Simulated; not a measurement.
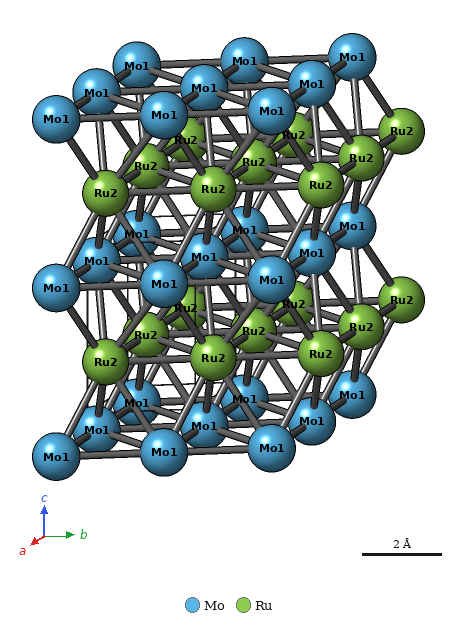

The structure as given in the input (ball-and-stick view of the cell of the calculation, repeated 3 × 3 × 2, seen slightly off an axis; atoms are numbered from 1 in the order of the input). An atom can appear more than once, as a periodic image.

MoRu: single-point calculation

The run: single-point calculation of MoRu (P-6m2, 2 atoms in the cell). Method and program: DFT PBEsol, scalar-relativistic, plane waves, PAW, no spin polarisation.

The structure derives from a Materials Project entry. Figures and captions count atoms from 1; the log counts them from 0 in places.

## Input file
```yaml
crystal:
  lattice:
    - [2.777414796, 0.0, 0.0]
    - [-1.388707398, 2.4053117702, 0.0]
    - [0.0, 0.0, 4.463707]
  atoms:
    - { symbol: Mo, position: [0.66666667, 0.33333333, 0.0] }
    - { symbol: Ru, position: [0.33333333, 0.66666667, 0.5] }
basis:
  ecutwfc: 420
kpoints:
  mp_grid: { grid: [6, 6, 4] }
hamiltonian:
  xc: pbesol
scf:
  occupations: { method: gaussian, width: 0.1 }
output:
  forces: true
  stress: true
  eigenvalues: true
```

Run on 1 thread of Intel Xeon (Granite Rapids), 144 GiB of memory available, shared host.

Launched with:
```bash
dft run input.yaml --threads 1 --pin off --max-ram 1228MiB --backend cpu --events-out ev --progress --plain --runs-dir out
```

## Output
```
Engine: dft, x86_64-unknown-linux-gnu
Pseudopotentials: kind: paw
Pseudopotential: Mo, paw, valence charge 14, recommended cutoff 420 eV (normal), Mo.paw
Pseudopotential: Ru, paw, valence charge 16, recommended cutoff 420 eV (normal), Ru.paw
Functional definition: PBEsol
  exchange = pbesol_x
  correlation = pbesol_c
Crystal: 2 atoms, lattice volume = 29.820 Å³
Basis set: ecut = 420 eV, 579 PW (Γ), exchange–correlation on 40×40×60 points (8 copies of the dense FFT grid, shifted against one another)
Bands: 19, of which v1, the nominal top of the filled ones, is band 15 counted from 1 (14 counted from 0)
Symmetry: 12 space group operations
Space group: P-6m2 (ITA 187), of the structure as read, at distance tolerance 3.1e-5 Å
k-points: 21 of 144 (time reversal used)
Non-local potential: Mo, projectors of the file, l = 0: 3, l = 1: 2, l = 2: 2, l = 3: 1
Non-local potential: Ru, projectors of the file, l = 0: 3, l = 1: 2, l = 2: 2, l = 3: 1
PAW form: soft (Blöchl's): semilocal exchange-correlation on the pseudo side does not see the compensation charge
PAW frozen core: Mo, regenerated for the run's functional, and the local potential with it (the file was generated under x = pbe(κ = 0.804, μ = 0.2195149727645171), c = pbe(β = 0.06672455060314922))
PAW frozen core: Ru, regenerated for the run's functional, and the local potential with it (the file was generated under x = pbe(κ = 0.804, μ = 0.2195149727645171), c = pbe(β = 0.06672455060314922))
PAW one-centre angular grid: Mo, 590 points (default); XC on 64 Gauss nodes
PAW one-centre angular grid: Ru, 590 points (default); XC on 64 Gauss nodes
Initial density: superposition of atomic densities (neutral atoms: chi_scale 0, normalization atom), corrected by the library's trained network
Initial wavefunctions: pseudopotential atomic-orbital guess
Functional: x = pbesol(κ = 0.804, μ = 0.12345679012345678), c = pbesol(β = 0.046)
SCF iter   1: F=—  HF=-10713.750972 eV  |F-HF|=—  |Δ(HF+E_count)|=         —  Δρ=1.44e-2  dr2=6.22e-2  ethr=1.77e-3  ⟨swp⟩=5.0  Hψ=1677  notcnv=0
preconditioner: auto → none  [metal: Δε(μ)=0.068 eV  Ē_g=4.952 eV  σ=0.100 eV  W_gap=0.35  n_scr=8 (ndim 8)  ℏωp=25.4 eV  f_vac=0.000  D(μ)=2.98/eV (n_scr^D=36)  sad-step TF]
SCF iter   2: F=—  HF=-10713.747032 eV  |F-HF|=—  |Δ(HF+E_count)|=   3.94e-3  Δρ=8.51e-3  dr2=3.72e-2  ethr=2.07e-4  ⟨swp⟩=1.0  Hψ=567  notcnv=0
SCF iter   3: F=—  HF=-10713.743774 eV  |F-HF|=—  |Δ(HF+E_count)|=   3.26e-3  Δρ=1.04e-3  dr2=1.33e-4  ethr=1.24e-4  ⟨swp⟩=1.1  Hψ=398  notcnv=0
SCF iter   4: F=—  HF=-10713.743757 eV  |F-HF|=—  |Δ(HF+E_count)|=   1.69e-5  Δρ=3.03e-4  dr2=3.29e-5  ethr=4.44e-7  ⟨swp⟩=2.0  Hψ=717  notcnv=0
SCF iter   5: F=—  HF=-10713.743763 eV  |F-HF|=—  |Δ(HF+E_count)|=   6.41e-6  Δρ=8.87e-5  dr2=3.36e-6  ethr=1.10e-7  ⟨swp⟩=2.2  Hψ=591  notcnv=0
SCF iter   6: F=—  HF=-10713.743763 eV  |F-HF|=—  |Δ(HF+E_count)|=   2.16e-7  Δρ=1.50e-5  dr2=1.34e-7  ethr=1.12e-8  ⟨swp⟩=1.3  Hψ=411  notcnv=0
SCF iter   7: F=-10713.743763 eV  HF=-10713.743763 eV  |F-HF|=3.26e-10  |Δ(HF+E_count)|=   7.94e-9  Δρ=3.55e-6  dr2=1.29e-9  ethr=3.33e-10  ⟨swp⟩=4.1  Hψ=1243  notcnv=0
SCF 1 converged in 7 iterations: F = -10713.743763 eV  dr2 = 1.29e-9
  greatest PAW one-centre occupation: 0.999 electrons in one spin orbital (limit 2), on the Mo atom at site 0 (counted from 0), in its partial waves of l = 0
```

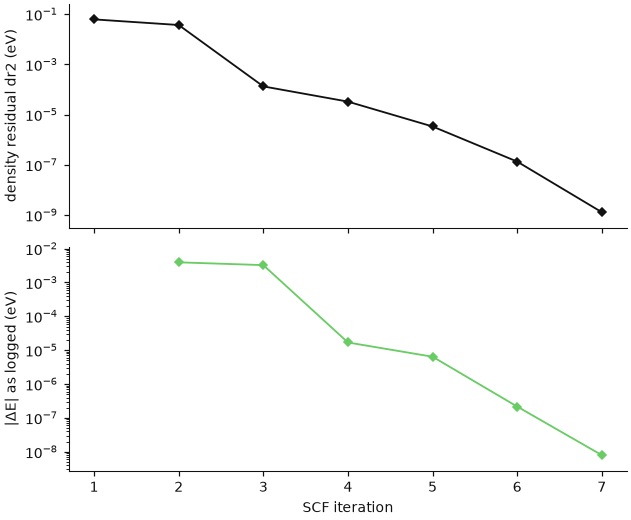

Convergence of the self-consistent field: density residual dr2 and size of the energy change against the SCF iteration. The residual falls at every step.

```
SCF converged after 7 iterations
Free energy (F): -10713.743763 eV
Harris-Foulkes:  -10713.743763 eV  (|F-HF|=3.26e-10)
Internal energy: -10713.724037 eV  (E = F + TS)
E sigma→0 (E₀):  -10713.733900 eV
Entropy (-TS):   -0.019726 eV (-9.863 meV/atom)
Fermi energy:    21.281457 eV
--- Per-component energies (eV) ---
  E_band       = -129.606099
  E_kinetic    = 953.980128
  E_local      = -2130.508425  (includes V_loc(G=0)·N_el)
  E_nonlocal   = 489.542170
  E_hartree    = 695.675107
  E_xc         = -371.276708
  E_vxc        = -466.357487  (∫ρ·V_xc dr)
  E_paw        = -6543.246964  (= ΣΔE_a)
  E_vpaw       = -367.612513  (= ΣTr[D̂ρ^β])
  E_aug_tail   = -0.000153  (compensation charges beyond the density's cutoff)
  E_ewald      = -3808.351790
  E_core_change = 0.462595  (= ΣΔE_core)
  E_smearing   = -0.019726  (= −TS)
  E_closure    = 0.000000  (closes the sum)
  Σ components = -10713.743763   (vs F -10713.743763, Δ=0.00e0)
--- Forces (eV/Å), atoms counted from 1 ---
  atom   1  Mo     0.00000000    -0.00000000    -0.00000000
  atom   2  Ru    -0.00000000    -0.00000000     0.00000000
  max |Σ_I F_I| component: 1.73e-17 eV/Å
--- Stress (GPa, compression-positive) ---
      -12.197183       0.000000      -0.000000
        0.000000     -12.197183      -0.000000
       -0.000000      -0.000000      -9.907325
  P = ⅓ Tr σ = -11.4339 GPa (-114.339 kbar)
--- Band table (eV; the first three rows and the last of 21) ---
  k-point 0: bands = ["-51.2841", "-39.4774", "-21.2509", "-21.0209", "-21.0209", "-13.5757", "-12.9168", "-12.9168", "13.9911", "15.9751", "19.2966", "19.2966", "19.7785", "20.7911", "20.7911", "20.8279", "20.8279", "22.7435", "24.0657"]
  k-point 1: bands = ["-51.2840", "-39.4788", "-21.2330", "-21.0206", "-21.0206", "-13.6110", "-12.9175", "-12.9175", "14.6211", "16.1279", "19.1696", "19.1696", "19.4473", "20.1874", "20.1874", "21.2073", "21.7210", "21.7210", "24.0583"]
  k-point 2: bands = ["-51.2838", "-39.4801", "-21.2148", "-21.0204", "-21.0204", "-13.6464", "-12.9182", "-12.9182", "15.7284", "16.0688", "18.9968", "19.1068", "19.1068", "19.7717", "19.8704", "19.8704", "22.4200", "22.4200", "23.8823"]
  k-point 20: bands = ["-51.1965", "-39.2681", "-21.4371", "-21.4228", "-21.1355", "-13.7474", "-13.7312", "-13.4078", "17.5012", "17.5049", "17.9521", "18.0290", "18.9376", "20.0038", "21.0349", "21.2921", "23.2336", "24.2750", "29.3245"]
```

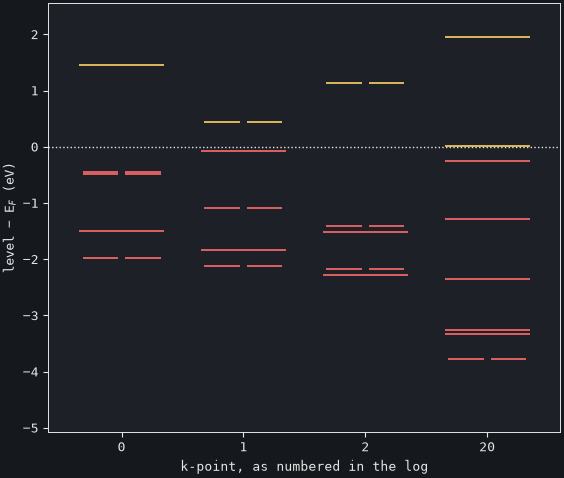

Kohn–Sham levels near the Fermi level (dotted) at the few k-points that the log prints; levels within 0.02 eV of each other stand side by side. The system is metallic on the full mesh.

## Key numbers

| quantity | value |
| --- | --- |
| outcome | converged |
| space group (tolerance 0.01 Å) | P-6m2 (187) |
| electrons treated | 30 |
| free energy | −10713.7438 eV |
| Fermi energy | 21.281 eV |
| gap on the k-point mesh | none (metallic) |
| pressure | −11.43 GPa |
| largest force (length of the vector) | under 0.001 eV/Å |
| wall time | 0.89 s |
| peak memory | 0.34 GiB |

The cell is under a tension of 11.4 GPa at this level, so it is not at its equilibrium volume.
